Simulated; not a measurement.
**W2B: single-point calculation**

The run: single-point calculation of W2B (I4/mcm, 6 atoms in the cell). Method and program: DFT PBEsol, scalar-relativistic, plane waves, PAW, no spin polarisation.

The structure derives from an entry of the Crystallography Open Database. Figures and captions count atoms from 1; the log counts them from 0 in places.

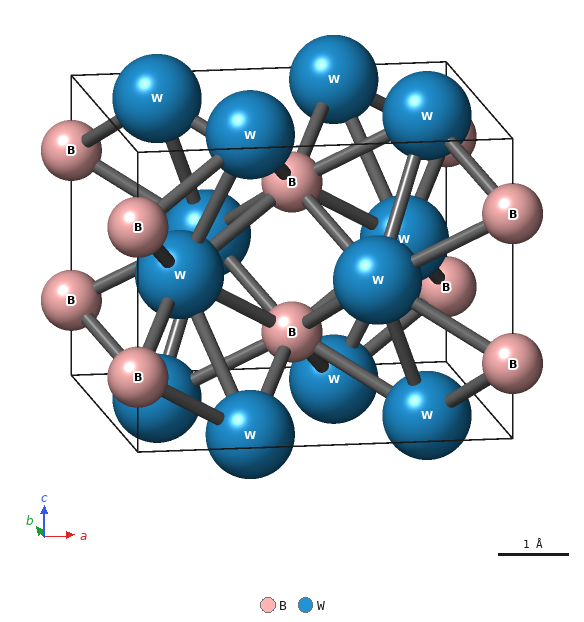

Fig. 1: The structure (ball-and-stick view of the cell 2 times as large as that of the calculation, set on its symmetry axes, seen slightly off an axis).

Summary

```csv
quantity,value
outcome,converged
space group (tolerance 0.01 Å),I4/mcm (140)
electrons treated,62
free energy,−41332.3156 eV
Fermi energy,24.411 eV
gap on the k-point mesh,none (metallic)
pressure,44.63 GPa
largest force (length of the vector),0.653 eV/Å
hardware,"4 threads of Arm Neoverse V2, 24 GiB of memory available, shared host"
wall time,7.7 s (CPU time 30 s)
peak memory,0.67 GiB
```

Remarks

Spin–orbit coupling is left out, which matters for W.

The input
```yaml
crystal:
  lattice:
    - [-2.7343668228, 2.7343668228, 2.200618419]
    - [2.7343668228, -2.7343668228, 2.200618419]
    - [2.7343668228, 2.7343668228, -2.200618419]
  atoms:
    - { symbol: B, position: [0.25, 0.25, 0.0] }
    - { symbol: B, position: [0.75, 0.75, 0.0] }
    - { symbol: W, position: [0.6699250788, 0.1699250788, 0.8398501576] }
    - { symbol: W, position: [0.1699250788, 0.3300749212, 0.5] }
    - { symbol: W, position: [0.3300749212, 0.8300749212, 0.1601498424] }
    - { symbol: W, position: [0.8300749212, 0.6699250788, 0.5] }
basis:
  ecutwfc: 520.0
kpoints:
  mp_grid: { grid: [12, 12, 12] }
hamiltonian:
  xc: pbesol
scf:
  occupations: { method: gaussian, width: 0.15 }
output:
  forces: true
  stress: true
  eigenvalues: true
  write_density: true
  write_potential: true
  elf: true
  volumetric_format: npy
```

Launch command:
```bash
dft run input.yaml --threads 4 --pin off --max-ram 8192MiB --backend cpu --events-out ev --progress --plain --runs-dir out
```

What the program printed
```
Engine: dft, aarch64-unknown-linux-gnu
Pseudopotentials: kind: paw
Pseudopotential: B, paw, valence charge 3, recommended cutoff 420 eV (normal), B.paw
Pseudopotential: W, paw, valence charge 14, recommended cutoff 420 eV (normal), W.paw
Functional definition: PBEsol
  exchange = pbesol_x
  correlation = pbesol_c
Crystal: 6 atoms, lattice volume = 65.814 Å³
Basis set: ecut = 520 eV, 1753 PW (Γ), exchange–correlation on 72×72×72 points (8 copies of the dense FFT grid, shifted against one another)
Bands: 38, of which v1, the nominal top of the filled ones, is band 31 counted from 1 (30 counted from 0)
Symmetry: 16 space group operations
Space group: I4/mcm (ITA 140), of the structure as read, at distance tolerance 4.0e-5 Å
k-points: 163 of 1728
Non-local potential: B, projectors of the file, l = 0: 2, l = 1: 2, l = 2: 1
Non-local potential: W, projectors of the file, l = 0: 3, l = 1: 2, l = 2: 2, l = 3: 1
PAW form: soft (Blöchl's): semilocal exchange-correlation on the pseudo side does not see the compensation charge
PAW frozen core: B, regenerated for the run's functional, and the local potential with it (the file was generated under x = pbe(κ = 0.804, μ = 0.2195149727645171), c = pbe(β = 0.06672455060314922))
PAW frozen core: W, regenerated for the run's functional, and the local potential with it (the file was generated under x = pbe(κ = 0.804, μ = 0.2195149727645171), c = pbe(β = 0.06672455060314922))
PAW one-centre angular grid: B, 110 points (default); XC on 64 Gauss nodes
PAW one-centre angular grid: W, 590 points (default); XC on 64 Gauss nodes
Initial density: superposition of atomic densities (neutral atoms: chi_scale 0, normalization atom), corrected by the library's trained network
Initial wavefunctions: pseudopotential atomic-orbital guess
Functional: x = pbesol(κ = 0.804, μ = 0.12345679012345678), c = pbesol(β = 0.046)
SCF iter   1: F=—  HF=-41332.317722 eV  |F-HF|=—  |Δ(HF+E_count)|=         —  Δρ=4.83e-3  dr2=9.83e-3  ethr=1.77e-3  ⟨swp⟩=5.4  Hψ=24707  notcnv=0
preconditioner: auto → Kerker (q_TF=auto, 2.701 Å⁻¹)  [metal: Δε(μ)=0.008 eV  Ē_g=7.128 eV  σ=0.150 eV  W_gap=0.03  n_scr=16 (ndim 8)  ℏωp=25.1 eV  f_vac=0.000  D(μ)=3.30/eV (n_scr^D=34)]
SCF iter   2: F=—  HF=-41332.315983 eV  |F-HF|=—  |Δ(HF+E_count)|=   1.74e-3  Δρ=2.67e-3  dr2=2.69e-3  ethr=1.59e-5  ⟨swp⟩=1.2  Hψ=7635  notcnv=0
SCF iter   3: F=—  HF=-41332.315555 eV  |F-HF|=—  |Δ(HF+E_count)|=   4.28e-4  Δρ=3.24e-4  dr2=3.90e-5  ethr=4.34e-6  ⟨swp⟩=2.0  Hψ=8195  notcnv=0
SCF iter   4: F=—  HF=-41332.315551 eV  |F-HF|=—  |Δ(HF+E_count)|=   4.03e-6  Δρ=4.12e-5  dr2=6.01e-7  ethr=6.30e-8  ⟨swp⟩=2.0  Hψ=8444  notcnv=0
iter 5 did not close the SCF: its close was put off for the readings that it lacked (scf_convergence_deferred on its scf_iter line)
SCF iter   5: F=-41332.315551 eV  HF=-41332.315551 eV  |F-HF|=1.02e-8  |Δ(HF+E_count)|=   3.48e-8  Δρ=6.76e-6  dr2=2.09e-8  ethr=9.69e-10  ⟨swp⟩=2.0  Hψ=8348  notcnv=0
SCF iter   6: F=-41332.315551 eV  HF=-41332.315551 eV  |F-HF|=1.82e-10  |Δ(HF+E_count)|=   5.70e-9  Δρ=7.02e-7  dr2=3.24e-10  ethr=3.37e-11  ⟨swp⟩=10.5  Hψ=39496  notcnv=0
SCF 1 converged in 6 iterations: F = -41332.315551 eV  dr2 = 3.24e-10
  greatest PAW one-centre occupation: 1.000 electrons in one spin orbital (limit 2), on the W atom at site 5 (counted from 0), in its partial waves of l = 0
SCF converged after 6 iterations
Free energy (F): -41332.315551 eV
Harris-Foulkes:  -41332.315551 eV  (|F-HF|=1.82e-10)
Internal energy: -41332.278353 eV  (E = F + TS)
E sigma→0 (E₀):  -41332.296952 eV
Entropy (-TS):   -0.037197 eV (-6.200 meV/atom)
Fermi energy:    24.411144 eV
--- Per-component energies (eV) ---
  E_band       = -135.149568
  E_kinetic    = 1936.309477
  E_local      = -2243.964723  (includes V_loc(G=0)·N_el)
  E_nonlocal   = 36.236462
  E_hartree    = 851.365924
  E_xc         = -1138.920887
  E_vxc        = -1048.897056  (∫ρ·V_xc dr)
  E_paw        = -33898.196181  (= ΣΔE_a)
  E_vpaw       = -517.565617  (= ΣTr[D̂ρ^β])
  E_aug_tail   = -0.000130  (compensation charges beyond the density's cutoff)
  E_ewald      = -6876.024886
  E_core_change = 0.916591  (= ΣΔE_core)
  E_smearing   = -0.037197  (= −TS)
  E_closure    = 0.000000  (closes the sum)
  Σ components = -41332.315551   (vs F -41332.315551, Δ=0.00e0)
--- Forces (eV/Å), atoms counted from 1 ---
  atom   1  B     -0.00000000     0.00000000     0.00000000
  atom   2  B     -0.00000000    -0.00000000     0.00000000
  atom   3  W     -0.46186913    -0.46186913     0.00000000
  atom   4  W      0.46186913    -0.46186913    -0.00000000
  atom   5  W      0.46186913     0.46186913     0.00000000
  atom   6  W     -0.46186913     0.46186913    -0.00000000
  max |Σ_I F_I| component: 2.78e-16 eV/Å
--- Stress (GPa, compression-positive) ---
       35.363198       0.000000      -0.000000
        0.000000      35.363198       0.000000
       -0.000000      -0.000000      63.175359
  P = ⅓ Tr σ = 44.6339 GPa (446.339 kbar)
--- Band table (eV; the first three rows and the last of 163) ---
  k-point 0: bands = ["-49.5212", "-49.3847", "-49.2406", "-49.2406", "-14.4033", "-14.4033", "-14.2886", "-14.1680", "-14.1680", "-14.0215", "-13.8760", "-13.5694", "-13.3931", "-13.0926", "-13.0926", "-12.8523", "11.3048", "15.5245", "17.6828", "18.9869", "18.9869", "19.3144", "19.9136", "20.3676", "20.3676", "21.3096", "21.3244", "21.3244", "22.9459", "23.4401", "24.7398", "24.7715", "24.7715", "25.7387", "27.1269", "27.1269", "29.0373", "30.8391"]
  k-point 1: bands = ["-49.5181", "-49.3854", "-49.2431", "-49.2406", "-14.4141", "-14.4034", "-14.2910", "-14.1764", "-14.1661", "-13.9883", "-13.8643", "-13.5826", "-13.3761", "-13.1181", "-13.0929", "-12.8574", "11.3980", "15.5879", "17.5036", "18.7467", "19.2466", "19.5089", "19.9239", "20.1294", "20.3714", "21.1923", "21.2764", "21.3712", "22.9634", "23.4843", "24.4463", "24.6682", "24.7344", "26.1247", "27.1255", "27.3406", "29.0645", "30.4647"]
  k-point 2: bands = ["-49.5091", "-49.3875", "-49.2502", "-49.2406", "-14.4422", "-14.4038", "-14.2903", "-14.1839", "-14.1575", "-13.9186", "-13.8357", "-13.6173", "-13.3294", "-13.1894", "-13.0948", "-12.8729", "11.6677", "15.7760", "17.1876", "18.3947", "19.4558", "19.6801", "19.9025", "19.9592", "20.4272", "20.8034", "21.1010", "21.4985", "23.0848", "23.6077", "24.0102", "24.3883", "24.6875", "26.7390", "27.1810", "27.8421", "29.1331", "29.5686"]
  k-point 162: bands = ["-49.4037", "-49.4037", "-49.2931", "-49.2895", "-14.8367", "-14.4221", "-14.2861", "-14.1003", "-13.9002", "-13.9002", "-13.5245", "-13.4749", "-13.3965", "-13.3965", "-13.0422", "-13.0422", "14.8937", "15.8005", "16.7103", "16.7103", "18.6444", "18.6444", "19.1536", "19.9746", "20.6385", "21.6207", "21.8941", "21.8941", "22.2142", "22.5830", "22.9749", "24.3517", "24.7413", "24.7413", "27.1688", "27.3519", "27.3519", "28.6016"]
```

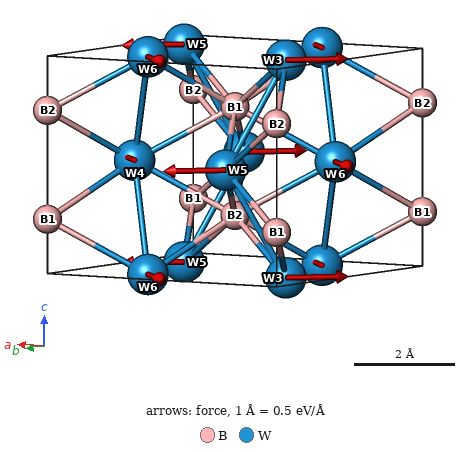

Fig. 2: Forces on the atoms as red arrows (ball-and-stick view of the cell 2 times as large as that of the calculation, set on its symmetry axes, seen at an oblique angle; atoms are numbered from 1 in the order of the input). The largest act on all 4 W atoms (0.65 eV/Å). The geometry is not a stationary point of this energy.

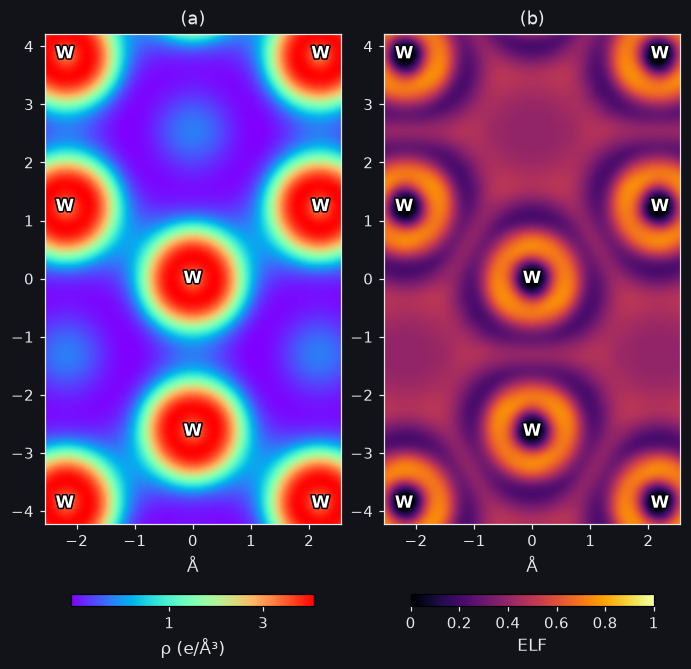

Fig. 3: (a) valence pseudo-density; (b) electron localisation function on the (11̄0) plane of the conventional cell. Atoms in the plane: W. W–W (2.53 Å): ρ is about 0.6 e/Å³ halfway; the ELF is about 0.40 at the midpoint; no localised pair between them. W–W (2.63 Å): the density is about 0.51 e/Å³ at the midpoint; the ELF is about 0.40 at the midpoint; no shared electron pair. Away from the nuclei the density in this plane falls to 0.32 e/Å³ at its lowest. The strong features right at W lie inside the PAW spheres (semicore, d or f shells) and say nothing about bonding. Core electrons are frozen (PAW), so the fields are smoothed inside the atomic spheres.

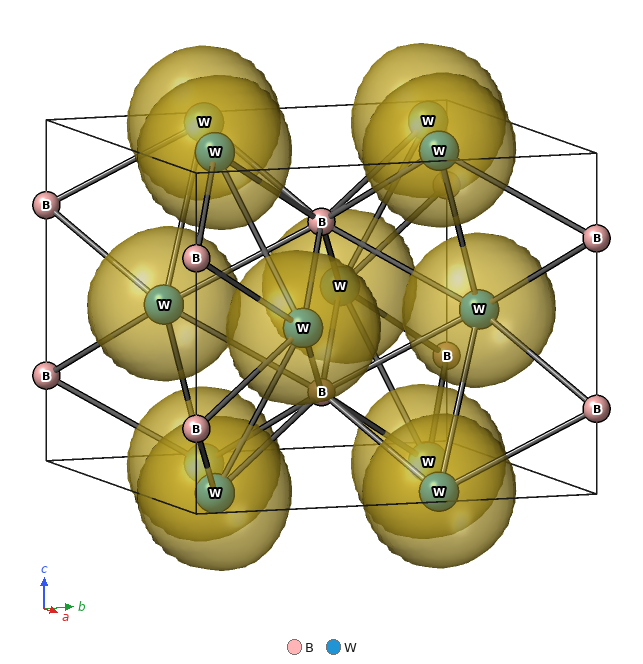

Fig. 4: Isosurface of the valence charge density (pseudo) at 0.8 e/Å³ (yellow), seen slightly off an axis. Sticks mark near contacts. The outline is the cell set on symmetry axes. At this value the density breaks into separate islands; it holds about 60 % of the electrons treated as valence (semicore included). It is pinched off along the B–W (2.31 Å), W–W (2.53 Å) and W–W (2.63 Å) contacts. On the grid the lowest density along these lines, outside the cores, is 0.5 e/Å³ (B–W, 2.31 Å), 0.6 e/Å³ (W–W, 2.53 Å) and 0.51 e/Å³ (W–W, 2.63 Å).
